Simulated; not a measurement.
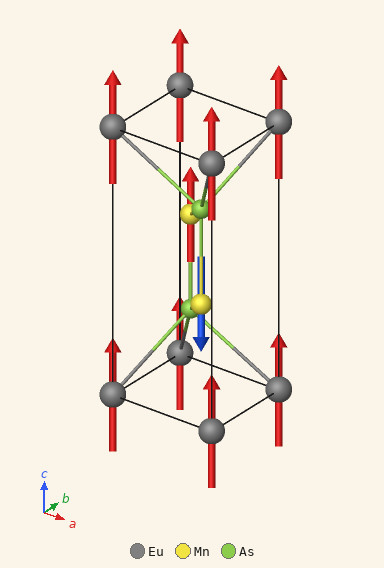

An orthographic ball-and-stick view of the structure, slightly off an axis. Thin lines show the simulation cell, with boundary atoms drawn in all their periodic places. Arrows are the site magnetic moments above 0.25 μB (those induced on non-metal atoms are left out); longer means larger, and red and blue are up and down (without spin-orbit coupling the axis itself is arbitrary).

This is the state reached for EuMn2As2. The numbers come from DFT r2SCAN, scalar-relativistic, plane waves, PAW, using E_cut = 500 eV, an 8×8×4 k-point grid, Gaussian smearing of 0.05 eV, collinear spins.

Question: What is the magnetic arrangement?

Answer: Ferrimagnetic (within this cell). Site moments: 1 Eu +6.8 μB, 1 Mn +4.1 μB and 1 Mn −4.1 μB. The net spin moment of the whole cell is 7.0 μB.

The initial geometry was a structure as deposited in the Crystallography Open Database. It was relaxed at fixed volume with DFT r2SCAN, scalar-relativistic, plane waves, PAW.

Timing: a run of the r2SCAN fixed-volume relaxation behind this (5 atoms in its input) took 2.5 min on 4 threads of Arm Neoverse V2, with a peak memory of 1 GiB. The host was shared, and the program was a development build.
